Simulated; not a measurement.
# Cr3Os: single-point calculation

Cr3Os (Pm-3n, 16 atoms in the cell), computed with DFT PBE, scalar-relativistic, plane waves, PAW, no spin polarisation.

The structure derives from an entry of the Crystallography Open Database. It belongs to a series of runs on one base structure; here: the relaxed cell repeated 2 times. Figures and captions count atoms from 1; the log counts them from 0 in places.

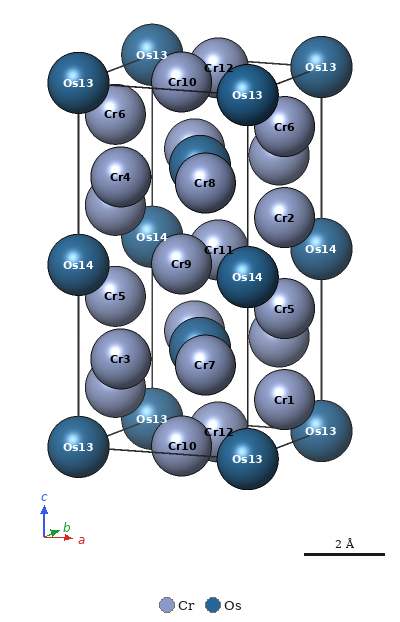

Fig. 1: The structure (spheres-only view of the cell of the calculation, seen slightly off an axis; atoms are numbered from 1 in the order of the input). An atom can appear more than once, as a periodic image.

### The input
```yaml
crystal:
  lattice:
    - [0.0, -4.6423430782, 0.0]
    - [0.0, 0.0, -4.6423430782]
    - [9.2846861565, 0.0, 0.0]
  atoms:
    - { symbol: Cr, position: [1.0, 0.5, 0.125] }
    - { symbol: Cr, position: [1.0, 0.5, 0.625] }
    - { symbol: Cr, position: [0.25, 0.0, 0.25] }
    - { symbol: Cr, position: [0.25, 0.0, 0.75] }
    - { symbol: Cr, position: [0.0, 0.5, 0.375] }
    - { symbol: Cr, position: [0.0, 0.5, 0.875] }
    - { symbol: Cr, position: [0.75, 1.0, 0.25] }
    - { symbol: Cr, position: [0.75, 1.0, 0.75] }
    - { symbol: Cr, position: [0.5, 0.25, 0.5] }
    - { symbol: Cr, position: [0.5, 0.25, 0.0] }
    - { symbol: Cr, position: [0.5, 0.75, 0.5] }
    - { symbol: Cr, position: [0.5, 0.75, 0.0] }
    - { symbol: Os, position: [1.0, 0.0, 0.0] }
    - { symbol: Os, position: [1.0, 0.0, 0.5] }
    - { symbol: Os, position: [0.5, 0.5, 0.25] }
    - { symbol: Os, position: [0.5, 0.5, 0.75] }
basis:
  ecutwfc: 420
kpoints:
  mp_grid: { grid: [8, 8, 4] }
hamiltonian:
  xc: pbe
scf:
  occupations: { method: gaussian, width: 0.15 }
output:
  forces: true
  stress: true
  eigenvalues: true
```

Hardware: 2 threads of AMD EPYC (Zen 3), 24 GiB of memory available, shared host.

Launch command:
```bash
dft run input.yaml --threads 2 --pin off --max-ram 5120MiB --backend cpu --events-out ev --progress --plain --runs-dir out
```

### Output
```
Engine: dft, x86_64-unknown-linux-gnu
Pseudopotentials: kind: paw
Pseudopotential: Cr, paw, valence charge 14, recommended cutoff 420 eV (normal), Cr.paw
Pseudopotential: Os, paw, valence charge 16, recommended cutoff 420 eV (normal), Os.paw
Functional definition: PBE
  parameter kappa = 0.804
  parameter beta = 0.06672455060314922
  exchange = pbe_x(kappa = kappa, mu = beta*pi^2/3)
  correlation = pbe_c(beta = beta)
Crystal: 16 atoms, lattice volume = 200.098 Å³
Basis set: ecut = 420 eV, 3871 PW (Γ), exchange–correlation on 64×64×128 points (8 copies of the dense FFT grid, shifted against one another)
Bands: 140, of which v1, the nominal top of the filled ones, is band 116 counted from 1 (115 counted from 0)
Symmetry: 32 space group operations
Space group: Pm-3n (ITA 223), of the structure as read, at distance tolerance 5.8e-5 Å
k-points: 45 of 256
Non-local potential: Cr, projectors of the file, l = 0: 3, l = 1: 2, l = 2: 3, l = 3: 1
Non-local potential: Os, projectors of the file, l = 0: 3, l = 1: 2, l = 2: 2, l = 3: 1
PAW form: soft (Blöchl's): semilocal exchange-correlation on the pseudo side does not see the compensation charge
PAW one-centre angular grid: Cr, 590 points (default); XC on 64 Gauss nodes
PAW one-centre angular grid: Os, 590 points (default); XC on 64 Gauss nodes
Initial density: superposition of atomic densities (neutral atoms: chi_scale 0, normalization atom), corrected by the library's trained network
Initial wavefunctions: pseudopotential atomic-orbital guess
Functional: x = pbe(κ = 0.804, μ = 0.2195149727645171), c = pbe(β = 0.06672455060314922)
SCF iter   1: F=—  HF=-86070.836548 eV  |F-HF|=—  |Δ(HF+E_count)|=         —  Δρ=3.52e-3  dr2=7.04e-3  ethr=1.77e-3  ⟨swp⟩=4.2  Hψ=19475  notcnv=0
preconditioner: auto → Kerker (q_TF=auto, 2.796 Å⁻¹)  [metal: Δε(μ)=0.004 eV  Ē_g=3.875 eV  σ=0.150 eV  W_gap=0.01  n_scr=76 (ndim 8)  ℏωp=26.8 eV  f_vac=0.000  D(μ)=22.87/eV (n_scr^D=344)]
SCF iter   2: F=—  HF=-86070.838842 eV  |F-HF|=—  |Δ(HF+E_count)|=   2.29e-3  Δρ=1.91e-3  dr2=2.16e-3  ethr=3.04e-6  ⟨swp⟩=2.0  Hψ=8393  notcnv=0
SCF iter   3: F=—  HF=-86070.839741 eV  |F-HF|=—  |Δ(HF+E_count)|=   9.00e-4  Δρ=2.51e-4  dr2=8.63e-5  ethr=9.32e-7  ⟨swp⟩=2.1  Hψ=7778  notcnv=0
SCF iter   4: F=—  HF=-86070.840834 eV  |F-HF|=—  |Δ(HF+E_count)|=   1.09e-3  Δρ=7.31e-5  dr2=7.83e-6  ethr=3.72e-8  ⟨swp⟩=2.0  Hψ=8121  notcnv=0
SCF iter   5: F=—  HF=-86070.840834 eV  |F-HF|=—  |Δ(HF+E_count)|=   7.55e-7  Δρ=3.99e-5  dr2=3.19e-6  ethr=3.38e-9  ⟨swp⟩=2.0  Hψ=9946  notcnv=0
SCF iter   6: F=-86070.840833 eV  HF=-86070.840833 eV  |F-HF|=4.85e-9  |Δ(HF+E_count)|=   4.87e-7  Δρ=6.40e-6  dr2=5.93e-8  ethr=4.31e-11  ⟨swp⟩=6.2  Hψ=22612  notcnv=0
SCF 1 converged in 6 iterations: F = -86070.840833 eV  dr2 = 5.93e-8
  greatest PAW one-centre occupation: 1.000 electrons in one spin orbital (limit 2), on the Cr atom at site 5 (counted from 0), in its partial waves of l = 0
SCF converged after 6 iterations
Free energy (F): -86070.840833 eV
Harris-Foulkes:  -86070.840833 eV  (|F-HF|=4.85e-9)
Internal energy: -86070.582399 eV  (E = F + TS)
E sigma→0 (E₀):  -86070.711616 eV
Entropy (-TS):   -0.258434 eV (-16.152 meV/atom)
Fermi energy:    20.659836 eV
--- Per-component energies (eV) ---
  E_band       = -2124.379362
  E_kinetic    = 6359.970317
  E_local      = -17790.128437  (includes V_loc(G=0)·N_el)
  E_nonlocal   = 936.295747
  E_hartree    = 7677.509408
  E_xc         = -2747.276715
  E_vxc        = -3280.333787  (∫ρ·V_xc dr)
  E_paw        = -50383.392225  (= ΣΔE_a)
  E_vpaw       = -3705.218325  (= ΣTr[D̂ρ^β])
  E_aug_tail   = 0.003486  (compensation charges beyond the density's cutoff)
  E_ewald      = -30123.563980
  E_smearing   = -0.258434  (= −TS)
  E_closure    = 0.000000  (closes the sum)
  Σ components = -86070.840833   (vs F -86070.840833, Δ=0.00e0)
--- Forces (eV/Å), atoms counted from 1 ---
  atom   1  Cr     0.00000000     0.00000000     0.00000000
  atom   2  Cr     0.00000000     0.00000000     0.00000000
  atom   3  Cr    -0.00000000     0.00000098     0.00000000
  atom   4  Cr    -0.00000000     0.00000098     0.00000000
  atom   5  Cr    -0.00000000    -0.00000000    -0.00000000
  atom   6  Cr     0.00000000    -0.00000000    -0.00000000
  atom   7  Cr     0.00000000    -0.00000098    -0.00000000
  atom   8  Cr     0.00000000    -0.00000098    -0.00000000
  atom   9  Cr     0.00000000    -0.00000000    -0.00000098
  atom  10  Cr     0.00000000    -0.00000000    -0.00000098
  atom  11  Cr    -0.00000000    -0.00000000     0.00000098
  atom  12  Cr    -0.00000000     0.00000000     0.00000098
  atom  13  Os    -0.00000000    -0.00000000    -0.00000000
  atom  14  Os    -0.00000000    -0.00000000    -0.00000000
  atom  15  Os     0.00000000     0.00000000     0.00000000
  atom  16  Os     0.00000000     0.00000000     0.00000000
  max |Σ_I F_I| component: 2.34e-17 eV/Å
--- Stress (GPa, compression-positive) ---
        0.065827       0.000000      -0.000000
        0.000000       0.065833      -0.000000
       -0.000000      -0.000000       0.065833
  P = ⅓ Tr σ = 0.0658 GPa (0.658 kbar)
--- Band table (eV; the first three rows and the last of 45) ---
  k-point 0: bands = ["-65.5590", "-65.5587", "-65.5587", "-65.5585", "-51.2378", "-51.2090", "-51.2090", "-51.1894", "-51.1894", "-51.1188", "-51.1188", "-51.0372", "-51.0372", "-51.0372", "-51.0372", "-51.0372", "-25.0643", "-25.0643", "-25.0643", "-25.0622", "-25.0622", "-25.0490", "-25.0490", "-25.0376", "-25.0376", "-25.0376", "-25.0272", "-25.0272", "-22.9712", "-22.9712", "-22.9380", "-22.9380", "-22.8822", "-22.6336", "-22.6336", "-22.6252", "-22.6252", "-22.6252", "-22.5701", "-22.5701", "-22.4843", "-22.4843", "-22.4843", "-22.4751", "-22.4751", "-22.4535", "-22.4535", "-22.4449", "-22.4449", "-22.4449", "-22.4316", "-22.4316", "-22.4277", "-22.4277", "-22.4230", "-22.4230", "-22.4227", "-22.4227", "-22.4227", "-21.8982", "-21.8982", "-21.8966", "-21.8966", "-21.8966", "11.9586", "13.8811", "13.8811", "15.5701", "15.5701", "15.7740", "15.7740", "16.1003", "16.1740", "16.1740", "16.5546", "16.5546", "16.5546", "16.9304", "16.9304", "17.0372", "17.0372", "17.1042", "17.1042", "17.3451", "17.3451", "17.4646", "17.4646", "17.4646", "18.0250", "18.3363", "18.3363", "18.4222", "18.4222", "18.4222", "18.5114", "18.5114", "18.5603", "18.5873", "18.5873", "18.6304", "18.6304", "18.6708", "18.6708", "18.6708", "18.9511", "18.9511", "18.9511", "19.1163", "19.1163", "19.4911", "19.4911", "19.7098", "19.7098", "20.5346", "20.5346", "20.6632", "20.6632", "20.6787", "20.6787", "21.0464", "21.0465", "21.0465", "21.1201", "21.1201", "21.1201", "21.2887", "21.2887", "21.3922", "21.3922", "21.7466", "21.7466", "21.8920", "21.8920", "22.0567", "22.0567", "22.2828", "22.2828", "22.4248", "22.4248", "22.4248"]
  k-point 1: bands = ["-65.5590", "-65.5588", "-65.5586", "-65.5585", "-51.2347", "-51.2178", "-51.2012", "-51.1908", "-51.1851", "-51.1482", "-51.0881", "-51.0436", "-51.0372", "-51.0372", "-51.0372", "-51.0372", "-25.0640", "-25.0640", "-25.0625", "-25.0625", "-25.0595", "-25.0473", "-25.0473", "-25.0393", "-25.0393", "-25.0355", "-25.0350", "-25.0264", "-22.9669", "-22.9515", "-22.9449", "-22.9351", "-22.8675", "-22.6324", "-22.6324", "-22.6266", "-22.6266", "-22.6235", "-22.6212", "-22.5948", "-22.5340", "-22.4832", "-22.4832", "-22.4820", "-22.4767", "-22.4767", "-22.4653", "-22.4580", "-22.4418", "-22.4416", "-22.4416", "-22.4302", "-22.4302", "-22.4259", "-22.4259", "-22.4251", "-22.4238", "-22.4238", "-22.2274", "-21.9379", "-21.8980", "-21.8980", "-21.8968", "-21.8968", "12.0956", "13.1128", "14.6804", "15.5070", "15.6029", "15.6704", "15.9609", "16.0351", "16.2143", "16.2143", "16.4737", "16.4737", "16.5836", "16.6008", "16.8214", "17.1508", "17.1509", "17.2073", "17.2073", "17.2478", "17.3237", "17.5498", "17.5498", "17.7607", "18.0263", "18.1153", "18.2470", "18.2470", "18.3137", "18.3650", "18.4113", "18.4113", "18.4592", "18.4592", "18.5169", "18.5428", "18.5714", "18.6219", "18.6219", "18.8502", "19.1033", "19.1616", "19.1828", "19.1952", "19.3706", "19.3706", "19.7251", "19.7251", "19.7724", "19.9824", "20.2464", "20.6413", "20.6513", "20.6513", "20.9274", "21.0112", "21.0112", "21.0374", "21.2122", "21.2122", "21.2987", "21.4438", "21.4516", "21.4558", "21.6915", "21.7112", "21.7408", "21.7408", "21.8162", "21.8245", "22.1915", "22.1915", "22.4683", "22.4688", "22.4688", "22.6260"]
  k-point 2: bands = ["-65.5589", "-65.5589", "-65.5586", "-65.5586", "-51.2270", "-51.2270", "-51.1949", "-51.1949", "-51.1713", "-51.1713", "-51.0615", "-51.0615", "-51.0372", "-51.0372", "-51.0372", "-51.0372", "-25.0633", "-25.0633", "-25.0633", "-25.0633", "-25.0477", "-25.0477", "-25.0433", "-25.0433", "-25.0433", "-25.0433", "-25.0305", "-25.0305", "-22.9561", "-22.9561", "-22.9352", "-22.9352", "-22.7824", "-22.7824", "-22.6296", "-22.6296", "-22.6296", "-22.6296", "-22.6108", "-22.6108", "-22.4920", "-22.4920", "-22.4802", "-22.4802", "-22.4802", "-22.4802", "-22.4753", "-22.4753", "-22.4339", "-22.4339", "-22.4339", "-22.4339", "-22.4318", "-22.4318", "-22.4266", "-22.4266", "-22.4266", "-22.4266", "-22.0548", "-22.0548", "-21.8974", "-21.8974", "-21.8974", "-21.8974", "12.4937", "12.4937", "15.2913", "15.2913", "15.6606", "15.6606", "15.9290", "15.9290", "16.3266", "16.3266", "16.3266", "16.3266", "16.6716", "16.6716", "16.7450", "16.7450", "17.1908", "17.1908", "17.4669", "17.4669", "17.4669", "17.4669", "17.6837", "17.6837", "18.1357", "18.1357", "18.1473", "18.1473", "18.1473", "18.1473", "18.2520", "18.2520", "18.5359", "18.5359", "18.5359", "18.5359", "18.6253", "18.6253", "18.6270", "18.6270", "19.0763", "19.0763", "19.4291", "19.4291", "19.6695", "19.6695", "19.6695", "19.6695", "19.7185", "19.7185", "20.1860", "20.1860", "20.8705", "20.8705", "20.8705", "20.8705", "21.0091", "21.0091", "21.3743", "21.3743", "21.4676", "21.4676", "21.4676", "21.4676", "21.5705", "21.5705", "21.6032", "21.6032", "22.3851", "22.3851", "22.4226", "22.4226", "22.4226", "22.4226", "22.5195", "22.5195"]
  k-point 44: bands = ["-65.5587", "-65.5587", "-65.5587", "-65.5587", "-51.1817", "-51.1817", "-51.1341", "-51.1341", "-51.1221", "-51.1221", "-51.1221", "-51.1221", "-51.1103", "-51.1103", "-51.0622", "-51.0622", "-25.0478", "-25.0478", "-25.0478", "-25.0478", "-25.0414", "-25.0414", "-25.0324", "-25.0324", "-25.0323", "-25.0323", "-25.0267", "-25.0267", "-22.7786", "-22.7786", "-22.6333", "-22.6333", "-22.6333", "-22.6333", "-22.5878", "-22.5878", "-22.5239", "-22.5239", "-22.5239", "-22.5239", "-22.5187", "-22.5187", "-22.4738", "-22.4738", "-22.4732", "-22.4732", "-22.4732", "-22.4732", "-22.4703", "-22.4703", "-22.4359", "-22.4359", "-22.4359", "-22.4359", "-22.4028", "-22.4028", "-22.3937", "-22.3937", "-22.3937", "-22.3937", "-22.3846", "-22.3846", "-22.0525", "-22.0525", "15.0980", "15.0980", "15.0980", "15.0980", "15.4992", "15.4992", "15.7701", "15.7701", "15.9485", "15.9485", "16.1072", "16.1072", "16.1072", "16.1072", "16.1477", "16.1477", "16.7757", "16.7757", "16.7757", "16.7757", "17.0164", "17.0164", "17.0164", "17.0164", "17.7243", "17.7243", "18.3958", "18.3958", "18.5279", "18.5279", "18.8429", "18.8429", "18.9892", "18.9892", "18.9892", "18.9892", "19.0319", "19.0319", "19.1416", "19.1416", "19.2244", "19.2244", "19.4468", "19.4468", "19.4468", "19.4468", "20.5281", "20.5281", "20.5430", "20.5430", "20.7313", "20.7313", "20.9646", "20.9646", "20.9646", "20.9646", "21.1970", "21.1970", "21.4031", "21.4031", "21.4031", "21.4031", "21.6115", "21.6115", "21.6587", "21.6587", "21.7744", "21.7744", "22.0908", "22.0908", "22.3639", "22.3639", "22.4182", "22.4182", "22.4182", "22.4182"]
```

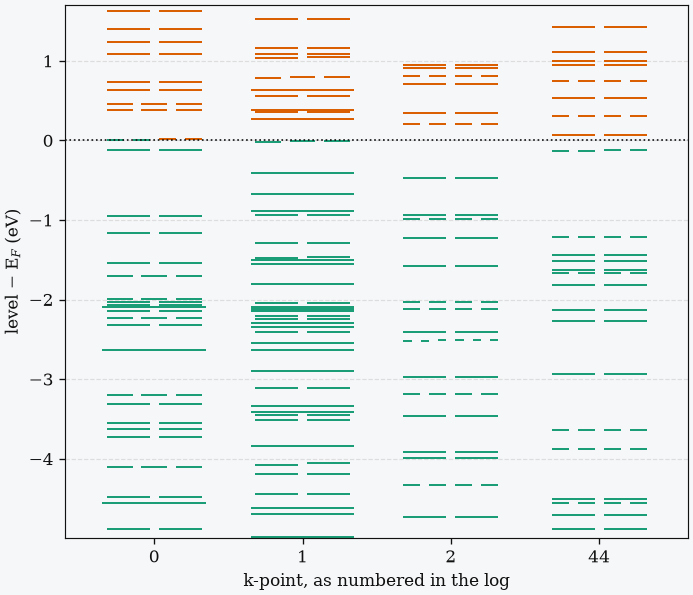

Fig. 2: Kohn–Sham levels near the Fermi level (dotted) at the few k-points that the log prints; levels within 0.02 eV of each other stand side by side. The system is metallic on the full mesh.

### Key numbers

```csv
quantity,value
outcome,converged
space group (tolerance 0.01 Å),Pm-3n (223)
electrons treated,232
free energy,−86070.8408 eV
Fermi energy,20.660 eV
gap on the k-point mesh,none (metallic)
pressure,0.07 GPa
largest force (length of the vector),under 0.001 eV/Å
wall time,24 s (CPU time 47 s)
peak memory,1.3 GiB
```

### Remarks

The run has no spin polarisation, so a magnetic state may lie lower. Spin–orbit coupling is left out, which matters for Os.
